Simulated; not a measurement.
# GaHO2 (singlet): PBE, BLYP, r2SCAN, PBE0, B3LYP, wB97M-V over vertical spin and charge gaps and displaced geometries, cc-pVDZ, part 2 of 3

Gaussian basis; cc-pVDZ, all electrons in the functionals. The steps go on from the part before.

### Step 16. PBE0, charge 0, triplet

Input file in.yaml:

```yaml
crystal:
  periodic: [false, false, false]
  atoms:
    - {symbol: O, position_ang: [-0.000009, -0.151064, 2.219967]}
    - {symbol: Ga, position_ang: [0.000021, -0.155864, 0.576530]}
    - {symbol: O, position_ang: [-0.000005, -0.267455, -1.166443]}
    - {symbol: H, position_ang: [-0.000007, 0.574382, -1.630054]}
basis:
  gaussian: {orbitals: cc-pVDZ}
magnetization: {spin_polarized: true, initial_magnetization: 2}
hamiltonian: {xc: {name: PBE0}}
output: {forces: true, orbitals: {seedname: orbitals}}
```

Command:

```bash
dft run in.yaml --threads 1 --pin off --events-out ev --progress --plain --max-ram 2393MiB
```

Output:

```text
Functional definition: PBE0
  name "PBE0"
  cite "Adamo & Barone, J. Chem. Phys. 110, 6158 (1999) doi:10.1063/1.478522"
  cite "Perdew, Burke & Ernzerhof, Phys. Rev. Lett. 77, 3865 (1996) doi:10.1103/PhysRevLett.77.3865"
  parent pbe
  parameter a = 0.25
  parameter kappa = 0.804
  parameter beta = 0.06672455060314922
  exchange = (1 - a)*pbe_x(kappa = kappa, mu = beta*pi^2/3) + a*exact_x
  correlation = pbe_c(beta = beta)
625 factors; integrals over basis functions are off by at most 1.2e-3 eV
mean field evaluation 1: about -56466.5681 eV, gradient 4.0e1 eV
mean field evaluation 2: about -56439.7491 eV, gradient 8.7e1 eV
mean field evaluation 4: about -56472.4264 eV, gradient 5.5e0 eV
mean field evaluation 8: about -56472.6205 eV, gradient 2.5e-1 eV
mean field evaluation 16: about -56472.6214 eV, gradient 3.3e-4 eV
mean field evaluation 32: about -56472.6074 eV, gradient 1.5e0 eV
mean field -56472.62139256 eV, -2075.3305576590 hartree, gradient 3.3e-7 eV, S^2 2.003848; 4 other end points of the search recorded, 0 dependent functions left out
the calculation of the forces begins
reference -56472.62141842 eV, -2075.3305586093 hartree; 25, 23 occupied and 35, 37 virtual orbitals, 625 factors
Total energy: -56472.62141842 eV, -2075.3305586093 hartree
Atom 0 at    -0.000009    -0.151064     2.219967 Å, force    -0.000286    -0.165293     7.788239 eV/Å
Atom 1 at     0.000021    -0.155864     0.576530 Å, force     0.000457     0.492674    -5.367822 eV/Å
Atom 2 at    -0.000005    -0.267455    -1.166443 Å, force    -0.000164    -0.871119    -2.110859 eV/Å
Atom 3 at    -0.000007     0.574382    -1.630054 Å, force    -0.000006     0.543738    -0.309558 eV/Å
Dipole moment:    -0.000035     0.210906    -0.159930 e Å
```

Run time: 25 s. Hardware: 1 thread of Intel Xeon at 2.50GHz, shared host.

From the report: ⟨S²⟩ of the determinant 2.004 (pure triplet: 2.00).

From charge 0, singlet: +73.5 kcal/mol.

### Step 17. PBE0, charge 1, doublet

in.yaml, as its differences from that of step 16:

```diff
@@ -9,3 +9,4 @@
   gaussian: {orbitals: cc-pVDZ}
-magnetization: {spin_polarized: true, initial_magnetization: 2}
+total_charge: 1
+magnetization: {spin_polarized: true, initial_magnetization: 1}
 hamiltonian: {xc: {name: PBE0}}
```

Same command.

Output:

```text
Functional definition: PBE0
  name "PBE0"
  cite "Adamo & Barone, J. Chem. Phys. 110, 6158 (1999) doi:10.1063/1.478522"
  cite "Perdew, Burke & Ernzerhof, Phys. Rev. Lett. 77, 3865 (1996) doi:10.1103/PhysRevLett.77.3865"
  parent pbe
  parameter a = 0.25
  parameter kappa = 0.804
  parameter beta = 0.06672455060314922
  exchange = (1 - a)*pbe_x(kappa = kappa, mu = beta*pi^2/3) + a*exact_x
  correlation = pbe_c(beta = beta)
625 factors; integrals over basis functions are off by at most 1.2e-3 eV
mean field evaluation 1: about -56448.7638 eV, gradient 6.7e1 eV
mean field evaluation 2: about -56370.4348 eV, gradient 1.3e2 eV
mean field evaluation 4: about -56464.4199 eV, gradient 1.9e1 eV
mean field evaluation 8: about -56465.8703 eV, gradient 1.7e-1 eV
mean field evaluation 16: about -56465.8706 eV, gradient 5.6e-4 eV
mean field evaluation 32: about -56465.8571 eV, gradient 1.5e0 eV
mean field -56465.87063290 eV, -2075.0824718174 hartree, gradient 4.1e-7 eV, S^2 0.754523; 2 other end points of the search recorded, 0 dependent functions left out
the calculation of the forces begins
reference -56465.87066031 eV, -2075.0824728247 hartree; 24, 23 occupied and 36, 37 virtual orbitals, 625 factors
Total energy: -56465.87066031 eV, -2075.0824728247 hartree
Atom 0 at    -0.000009    -0.151064     2.219967 Å, force    -0.000058    -0.049827     4.866445 eV/Å
Atom 1 at     0.000021    -0.155864     0.576530 Å, force     0.000019     0.029820    -5.640517 eV/Å
Atom 2 at    -0.000005    -0.267455    -1.166443 Å, force     0.000034    -0.676560     1.221516 eV/Å
Atom 3 at    -0.000007     0.574382    -1.630054 Å, force     0.000005     0.696567    -0.447443 eV/Å
Dipole moment:     0.000021     0.305157    -0.226084 e Å
```

It took 21 s on 1 thread of Intel Xeon at 2.50GHz, shared host.

From the report: ⟨S²⟩ of the determinant 0.755 (pure doublet: 0.75).

From charge 0, singlet: +229.1 kcal/mol.

The fields below are evaluated on a grid from the run's orbitals.

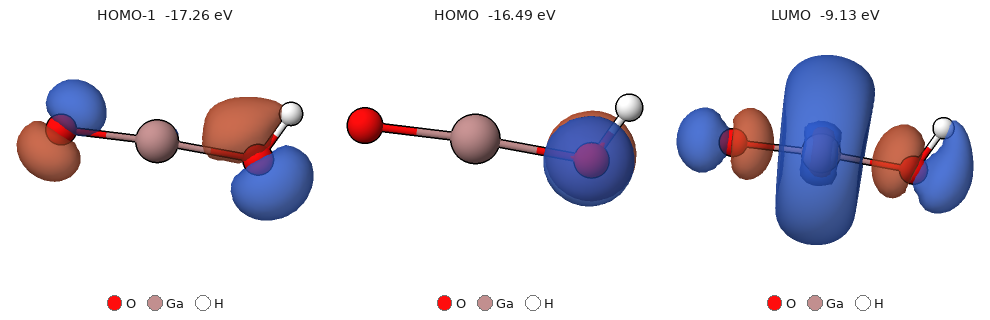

PBE0/cc-pVDZ orbitals (alpha spin) near the gap, drawn at the value that encloses 70 % of each; the two colours are the two signs.

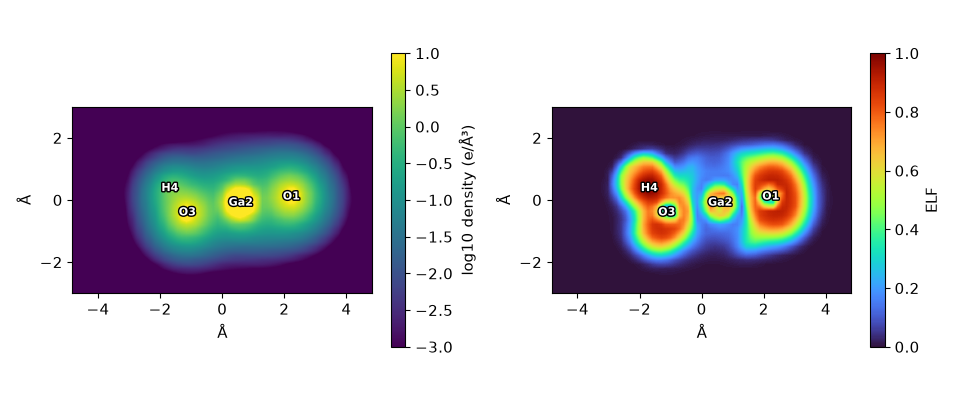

Density (left) and ELF (right) in a plane through or near 4 of the atoms.

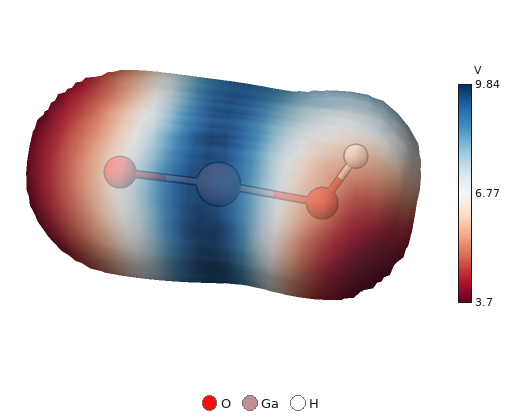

Electrostatic potential on the surface of density 0.002 e/bohr³; red is low, blue high. It runs from 3.70 V near O3 to 9.84 V near Ga2.

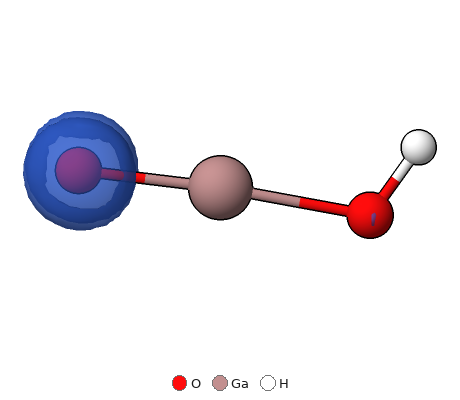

Spin density at ±0.1 e/Å³ (alpha excess blue, beta excess red).

### Step 18. PBE0, displaced geometry v1

Input file in.yaml:

```yaml
crystal:
  periodic: [false, false, false]
  atoms:
    - {symbol: O, position_ang: [0.002328, -0.152908, 2.242188]}
    - {symbol: Ga, position_ang: [0.001525, -0.173851, 0.587598]}
    - {symbol: O, position_ang: [0.049463, -0.226132, -1.197988]}
    - {symbol: H, position_ang: [-0.053316, 0.552891, -1.631797]}
basis:
  gaussian: {orbitals: cc-pVDZ}
hamiltonian: {xc: {name: PBE0}}
output: {forces: true, orbitals: {seedname: orbitals}}
```

Same command.

Output (excerpt; [...] marks lines left out):

```text
Functional definition: PBE0
  name "PBE0"
  cite "Adamo & Barone, J. Chem. Phys. 110, 6158 (1999) doi:10.1063/1.478522"
  cite "Perdew, Burke & Ernzerhof, Phys. Rev. Lett. 77, 3865 (1996) doi:10.1103/PhysRevLett.77.3865"
  parent pbe
[...]
625 factors; integrals over basis functions are off by at most 1.2e-3 eV
[...]
Total energy: -56475.65755062 eV, -2075.4421344096 hartree
Atom 0 at     0.002328    -0.152908     2.242188 Å, force    -0.020089    -0.052712     0.134872 eV/Å
Atom 1 at     0.001525    -0.173851     0.587598 Å, force     0.044905     0.160221    -0.812070 eV/Å
Atom 2 at     0.049463    -0.226132    -1.197988 Å, force     0.514903    -4.139276     2.746055 eV/Å
Atom 3 at    -0.053316     0.552891    -1.631797 Å, force    -0.539719     4.031767    -2.068856 eV/Å
Dipole moment:    -0.043021     0.251030    -0.785725 e Å
```

It took 7.5 s on 1 thread of Intel Xeon at 2.50GHz, shared host.

From charge 0, singlet: +3.4 kcal/mol.

### Step 19. PBE0, displaced geometry v2

Input file in.yaml:

```yaml
crystal:
  periodic: [false, false, false]
  atoms:
    - {symbol: O, position_ang: [0.125675, 0.013108, 1.671977]}
    - {symbol: Ga, position_ang: [-0.039169, 0.016681, 0.040133]}
    - {symbol: O, position_ang: [0.037425, -0.127333, -1.711020]}
    - {symbol: H, position_ang: [0.120532, 0.659234, -2.156417]}
basis:
  gaussian: {orbitals: cc-pVDZ}
hamiltonian: {xc: {name: PBE0}}
output: {forces: true, orbitals: {seedname: orbitals}}
```

Same command.

Output (excerpt; [...] marks lines left out):

```text
Functional definition: PBE0
  name "PBE0"
  cite "Adamo & Barone, J. Chem. Phys. 110, 6158 (1999) doi:10.1063/1.478522"
  cite "Perdew, Burke & Ernzerhof, Phys. Rev. Lett. 77, 3865 (1996) doi:10.1103/PhysRevLett.77.3865"
  parent pbe
[...]
625 factors; integrals over basis functions are off by at most 1.2e-3 eV
[...]
Total energy: -56475.68381458 eV, -2075.4430995925 hartree
Atom 0 at     0.125675     0.013108     1.671977 Å, force    -0.098199     0.029885     0.789716 eV/Å
Atom 1 at    -0.039169     0.016681     0.040133 Å, force     0.251059    -0.047058    -0.616683 eV/Å
Atom 2 at     0.037425    -0.127333    -1.711020 Å, force    -0.477904    -3.253218     1.683171 eV/Å
Atom 3 at     0.120532     0.659234    -2.156417 Å, force     0.325045     3.270392    -1.856203 eV/Å
Dipole moment:    -0.085698     0.283744    -0.803554 e Å
```

It took 7 s on 1 thread of Intel Xeon at 2.50GHz, shared host.

From charge 0, singlet: +2.8 kcal/mol.

The fields below are evaluated on a grid from the run's orbitals.

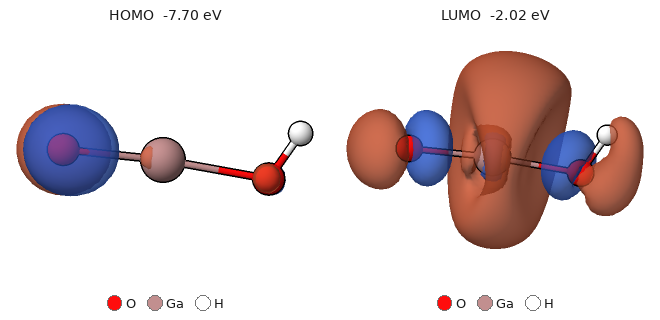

Frontier orbitals at PBE0/cc-pVDZ; each surface holds 70 % of the orbital's density, blue and red mark the sign.

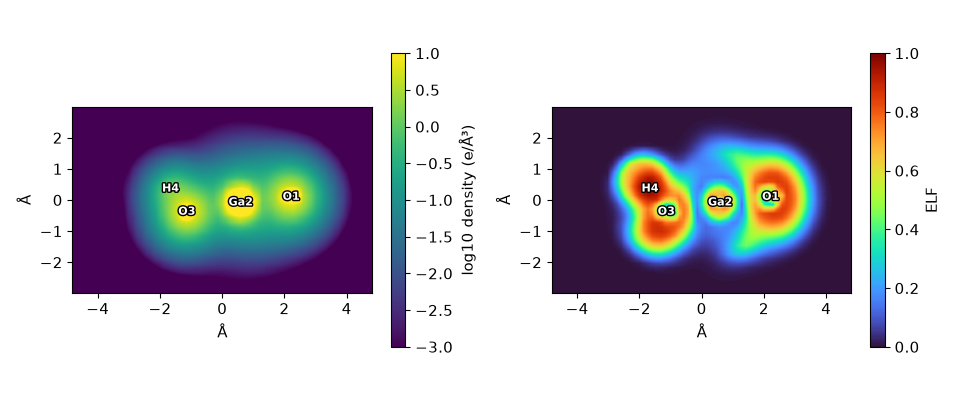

Density (left) and ELF (right) in a plane through or near 4 of the atoms.

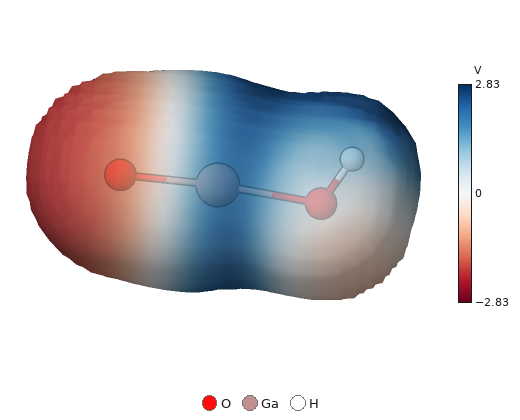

The potential that a unit positive charge feels on the 0.002 e/bohr³ surface, from -2.09 V near O1 to 2.83 V near H4.

### Step 20. B3LYP, charge 0, singlet

Input file in.yaml:

```yaml
crystal:
  periodic: [false, false, false]
  atoms:
    - {symbol: O, position_ang: [-0.000009, -0.151064, 2.219967]}
    - {symbol: Ga, position_ang: [0.000021, -0.155864, 0.576530]}
    - {symbol: O, position_ang: [-0.000005, -0.267455, -1.166443]}
    - {symbol: H, position_ang: [-0.000007, 0.574382, -1.630054]}
basis:
  gaussian: {orbitals: cc-pVDZ}
hamiltonian: {xc: {name: B3LYP}}
```

Same command.

Output (excerpt; [...] marks lines left out):

```text
Functional definition: B3LYP
  name "B3LYP"
  cite "Stephens, Devlin, Chabalowski & Frisch, J. Phys. Chem. 98, 11623 (1994) doi:10.1021/j100096a001"
  cite "Becke, Phys. Rev. A 38, 3098 (1988) doi:10.1103/PhysRevA.38.3098"
  cite "Lee, Yang & Parr, Phys. Rev. B 37, 785 (1988) doi:10.1103/PhysRevB.37.785"
  cite "Vosko, Wilk & Nusair, Can. J. Phys. 58, 1200 (1980) doi:10.1139/p80-159"
[...]
625 factors; integrals over basis functions are off by at most 1.2e-3 eV
[...]
mean field -56488.39179363 eV, -2075.9101092087 hartree, gradient 2.7e-5 eV, S^2 0.000000; 0 other end points of the search recorded, 0 dependent functions left out
reference -56488.39198922 eV, -2075.9101163967 hartree; 24, 24 occupied and 36, 36 virtual orbitals, 625 factors
Total energy: -56488.39198922 eV, -2075.9101163967 hartree
```

It took 4.2 s on 1 thread of Intel Xeon at 2.50GHz, shared host.

### Step 21. B3LYP, charge 0, triplet

in.yaml, as its differences from that of step 20:

```diff
@@ -9,2 +9,3 @@
   gaussian: {orbitals: cc-pVDZ}
+magnetization: {spin_polarized: true, initial_magnetization: 2}
 hamiltonian: {xc: {name: B3LYP}}
```

Same command.

Output (excerpt; [...] marks lines left out):

```text
Functional definition: B3LYP
  name "B3LYP"
  cite "Stephens, Devlin, Chabalowski & Frisch, J. Phys. Chem. 98, 11623 (1994) doi:10.1021/j100096a001"
  cite "Becke, Phys. Rev. A 38, 3098 (1988) doi:10.1103/PhysRevA.38.3098"
  cite "Lee, Yang & Parr, Phys. Rev. B 37, 785 (1988) doi:10.1103/PhysRevB.37.785"
  cite "Vosko, Wilk & Nusair, Can. J. Phys. 58, 1200 (1980) doi:10.1139/p80-159"
[...]
625 factors; integrals over basis functions are off by at most 1.2e-3 eV
[...]
mean field -56485.17744198 eV, -2075.7919839644 hartree, gradient 7.5e-6 eV, S^2 2.004450; 4 other end points of the search recorded, 0 dependent functions left out
reference -56485.17764398 eV, -2075.7919913876 hartree; 25, 23 occupied and 35, 37 virtual orbitals, 625 factors
Total energy: -56485.17764398 eV, -2075.7919913876 hartree
```

Run time: 18 s. Hardware: 1 thread of Intel Xeon at 2.50GHz, shared host.

From the report: ⟨S²⟩ of the determinant 2.004 (pure triplet: 2.00).

From charge 0, singlet: +74.1 kcal/mol.

### Step 22. B3LYP, charge 1, doublet

in.yaml, as its differences from that of step 21:

```diff
@@ -9,3 +9,4 @@
   gaussian: {orbitals: cc-pVDZ}
-magnetization: {spin_polarized: true, initial_magnetization: 2}
+total_charge: 1
+magnetization: {spin_polarized: true, initial_magnetization: 1}
 hamiltonian: {xc: {name: B3LYP}}
```

Launched as before.

Output (excerpt; [...] marks lines left out):

```text
Functional definition: B3LYP
  name "B3LYP"
  cite "Stephens, Devlin, Chabalowski & Frisch, J. Phys. Chem. 98, 11623 (1994) doi:10.1021/j100096a001"
  cite "Becke, Phys. Rev. A 38, 3098 (1988) doi:10.1103/PhysRevA.38.3098"
  cite "Lee, Yang & Parr, Phys. Rev. B 37, 785 (1988) doi:10.1103/PhysRevB.37.785"
  cite "Vosko, Wilk & Nusair, Can. J. Phys. 58, 1200 (1980) doi:10.1139/p80-159"
[...]
625 factors; integrals over basis functions are off by at most 1.2e-3 eV
[...]
mean field -56478.32751409 eV, -2075.5402537575 hartree, gradient 4.9e-6 eV, S^2 0.754982; 2 other end points of the search recorded, 0 dependent functions left out
reference -56478.32771221 eV, -2075.5402610382 hartree; 24, 23 occupied and 36, 37 virtual orbitals, 625 factors
Total energy: -56478.32771221 eV, -2075.5402610382 hartree
```

Wall time 16 s (1 thread of Intel Xeon at 2.50GHz, shared host).

From the report: ⟨S²⟩ of the determinant 0.755 (pure doublet: 0.75).

From charge 0, singlet: +232.1 kcal/mol.

### Step 23. B3LYP, displaced geometry v1

Input file in.yaml:

```yaml
crystal:
  periodic: [false, false, false]
  atoms:
    - {symbol: O, position_ang: [0.002328, -0.152908, 2.242188]}
    - {symbol: Ga, position_ang: [0.001525, -0.173851, 0.587598]}
    - {symbol: O, position_ang: [0.049463, -0.226132, -1.197988]}
    - {symbol: H, position_ang: [-0.053316, 0.552891, -1.631797]}
basis:
  gaussian: {orbitals: cc-pVDZ}
hamiltonian: {xc: {name: B3LYP}}
```

Launched as before.

Output (excerpt; [...] marks lines left out):

```text
Functional definition: B3LYP
  name "B3LYP"
  cite "Stephens, Devlin, Chabalowski & Frisch, J. Phys. Chem. 98, 11623 (1994) doi:10.1021/j100096a001"
  cite "Becke, Phys. Rev. A 38, 3098 (1988) doi:10.1103/PhysRevA.38.3098"
  cite "Lee, Yang & Parr, Phys. Rev. B 37, 785 (1988) doi:10.1103/PhysRevB.37.785"
  cite "Vosko, Wilk & Nusair, Can. J. Phys. 58, 1200 (1980) doi:10.1139/p80-159"
[...]
625 factors; integrals over basis functions are off by at most 1.2e-3 eV
[...]
mean field -56488.24655658 eV, -2075.9047718456 hartree, gradient 3.3e-5 eV, S^2 0.000000; 0 other end points of the search recorded, 0 dependent functions left out
reference -56488.24675189 eV, -2075.9047790231 hartree; 24, 24 occupied and 36, 36 virtual orbitals, 625 factors
Total energy: -56488.24675189 eV, -2075.9047790231 hartree
```

It took 4.6 s on 1 thread of Intel Xeon at 2.50GHz, shared host.

From charge 0, singlet: +3.3 kcal/mol.

### Step 24. B3LYP, displaced geometry v2

Input file in.yaml:

```yaml
crystal:
  periodic: [false, false, false]
  atoms:
    - {symbol: O, position_ang: [0.125675, 0.013108, 1.671977]}
    - {symbol: Ga, position_ang: [-0.039169, 0.016681, 0.040133]}
    - {symbol: O, position_ang: [0.037425, -0.127333, -1.711020]}
    - {symbol: H, position_ang: [0.120532, 0.659234, -2.156417]}
basis:
  gaussian: {orbitals: cc-pVDZ}
hamiltonian: {xc: {name: B3LYP}}
```

The command is unchanged.

Output (excerpt; [...] marks lines left out):

```text
Functional definition: B3LYP
  name "B3LYP"
  cite "Stephens, Devlin, Chabalowski & Frisch, J. Phys. Chem. 98, 11623 (1994) doi:10.1021/j100096a001"
  cite "Becke, Phys. Rev. A 38, 3098 (1988) doi:10.1103/PhysRevA.38.3098"
  cite "Lee, Yang & Parr, Phys. Rev. B 37, 785 (1988) doi:10.1103/PhysRevB.37.785"
  cite "Vosko, Wilk & Nusair, Can. J. Phys. 58, 1200 (1980) doi:10.1139/p80-159"
[...]
625 factors; integrals over basis functions are off by at most 1.2e-3 eV
[...]
mean field -56488.26294283 eV, -2075.9053740293 hartree, gradient 4.1e-5 eV, S^2 0.000000; 0 other end points of the search recorded, 0 dependent functions left out
reference -56488.26313944 eV, -2075.9053812543 hartree; 24, 24 occupied and 36, 36 virtual orbitals, 625 factors
Total energy: -56488.26313944 eV, -2075.9053812543 hartree
```

Run time: 4.1 s. Hardware: 1 thread of Intel Xeon at 2.50GHz, shared host.

From charge 0, singlet: +3.0 kcal/mol.

### Step 25. wB97M-V, charge 0, singlet

Input file in.yaml:

```yaml
crystal:
  periodic: [false, false, false]
  atoms:
    - {symbol: O, position_ang: [-0.000009, -0.151064, 2.219967]}
    - {symbol: Ga, position_ang: [0.000021, -0.155864, 0.576530]}
    - {symbol: O, position_ang: [-0.000005, -0.267455, -1.166443]}
    - {symbol: H, position_ang: [-0.000007, 0.574382, -1.630054]}
basis:
  gaussian: {orbitals: cc-pVDZ}
hamiltonian: {xc: {name: wB97M-V}}
output: {forces: true, orbitals: {seedname: orbitals}}
```

Launched as before.

Output (excerpt; [...] marks lines left out):

```text
Functional definition: wB97M-V
  name "wB97M-V"
  cite "Mardirossian & Head-Gordon, J. Chem. Phys. 144, 214110 (2016) doi:10.1063/1.4952647"
  cite "Becke, J. Chem. Phys. 107, 8554 (1997) doi:10.1063/1.475007"
  cite "Vydrov & Van Voorhis, J. Chem. Phys. 133, 244103 (2010) doi:10.1063/1.3521275"
  # Of w^i u^j: cxij and so on, Table III.
[...]
  gx(w, u) = 1 - cx + cx01*u + cx10*w
[...]
Total energy: -56483.12627729 eV, -2075.7166050525 hartree
Atom 0 at    -0.000009    -0.151064     2.219967 Å, force     0.000032     0.017611     0.482139 eV/Å
Atom 1 at     0.000021    -0.155864     0.576530 Å, force    -0.000062     0.008620    -0.039454 eV/Å
Atom 2 at    -0.000005    -0.267455    -1.166443 Å, force     0.000027    -0.347704    -0.292903 eV/Å
Atom 3 at    -0.000007     0.574382    -1.630054 Å, force     0.000003     0.321473    -0.149782 eV/Å
Dipole moment:     0.000023     0.290597    -0.842507 e Å
```

Wall time 18 s (1 thread of Intel Xeon at 2.50GHz, shared host).

### Step 26. wB97M-V, charge 0, triplet

in.yaml, as its differences from that of step 25:

```diff
@@ -9,2 +9,3 @@
   gaussian: {orbitals: cc-pVDZ}
+magnetization: {spin_polarized: true, initial_magnetization: 2}
 hamiltonian: {xc: {name: wB97M-V}}
```

The command is unchanged.

Output:

```text
Functional definition: wB97M-V
  name "wB97M-V"
  cite "Mardirossian & Head-Gordon, J. Chem. Phys. 144, 214110 (2016) doi:10.1063/1.4952647"
  cite "Becke, J. Chem. Phys. 107, 8554 (1997) doi:10.1063/1.475007"
  cite "Vydrov & Van Voorhis, J. Chem. Phys. 133, 244103 (2010) doi:10.1063/1.3521275"
  # Of w^i u^j: cxij and so on, Table III.
  parameter omega = 0.3/bohr
  parameter cx = 0.15
  parameter cx01 = 1.007
  parameter cx10 = 0.259
  parameter css00 = 0.443
  parameter css04 = -1.437
  parameter css10 = -4.535
  parameter css20 = -3.390
  parameter css43 = 4.278
  parameter cos00 = 1.000
  parameter cos10 = 1.358
  parameter cos20 = 2.924
  parameter cos21 = -8.812
  parameter cos60 = -1.390
  parameter cos61 = 9.142
  parameter b = 6.0
  parameter c = 0.01
  gx(w, u) = 1 - cx + cx01*u + cx10*w
  gss(w, u) = css00 + css04*u^4 + css10*w + css20*w^2 + css43*w^4*u^3
  gos(w, u) = cos00 + cos10*w + (cos20 + cos21*u)*w^2 + (cos60 + cos61*u)*w^6
  exchange = spin_sum(e_x_unif_sr(omega)*gx(b97_w, b97_u_x)) + cx*exact_x_sr(omega) + exact_x_lr(omega)
  correlation = spin_sum(e_c_pw_mod_same_spin*gss(b97_w, b97_u_same))
      + integral(e_c_pw_mod_opposite_spin*gos(b97_w_opposite, b97_u_opposite)) + vv10(b, c)
625 factors; integrals over basis functions are off by at most 1.2e-3 eV
151 factors; integrals over basis functions are off by at most 1.5e-5 eV
mean field evaluation 1: about -56474.8140 eV, gradient 3.5e1 eV
mean field evaluation 2: about -56472.4036 eV, gradient 4.5e1 eV
mean field evaluation 4: about -56479.7588 eV, gradient 1.6e0 eV
mean field evaluation 8: about -56479.8302 eV, gradient 2.2e-1 eV
mean field evaluation 16: about -56479.8326 eV, gradient 3.5e-3 eV
mean field evaluation 32: about -56479.8326 eV, gradient 4.5e-7 eV
mean field -56479.83262843 eV, -2075.5955656892 hartree, gradient 8.4e-8 eV, S^2 2.005601; 4 other end points of the search recorded, 0 dependent functions left out
the calculation of the forces begins
reference -56479.83266805 eV, -2075.5955671452 hartree; 25, 23 occupied and 35, 37 virtual orbitals, 625 factors
Total energy: -56479.83266805 eV, -2075.5955671452 hartree
Atom 0 at    -0.000009    -0.151064     2.219967 Å, force    -0.000305    -0.202874     7.904455 eV/Å
Atom 1 at     0.000021    -0.155864     0.576530 Å, force     0.000491     0.566958    -5.511764 eV/Å
Atom 2 at    -0.000005    -0.267455    -1.166443 Å, force    -0.000180    -0.945403    -2.068077 eV/Å
Atom 3 at    -0.000007     0.574382    -1.630054 Å, force    -0.000006     0.581319    -0.324614 eV/Å
Dipole moment:    -0.000039     0.202617    -0.140372 e Å
```

Run time: 72 s. Hardware: 1 thread of Intel Xeon at 2.50GHz, shared host; peak memory 0.28 GiB.

From the report: ⟨S²⟩ of the determinant 2.006 (pure triplet: 2.00).

From charge 0, singlet: +76.0 kcal/mol.

(Part 2 of 3 ends here.)
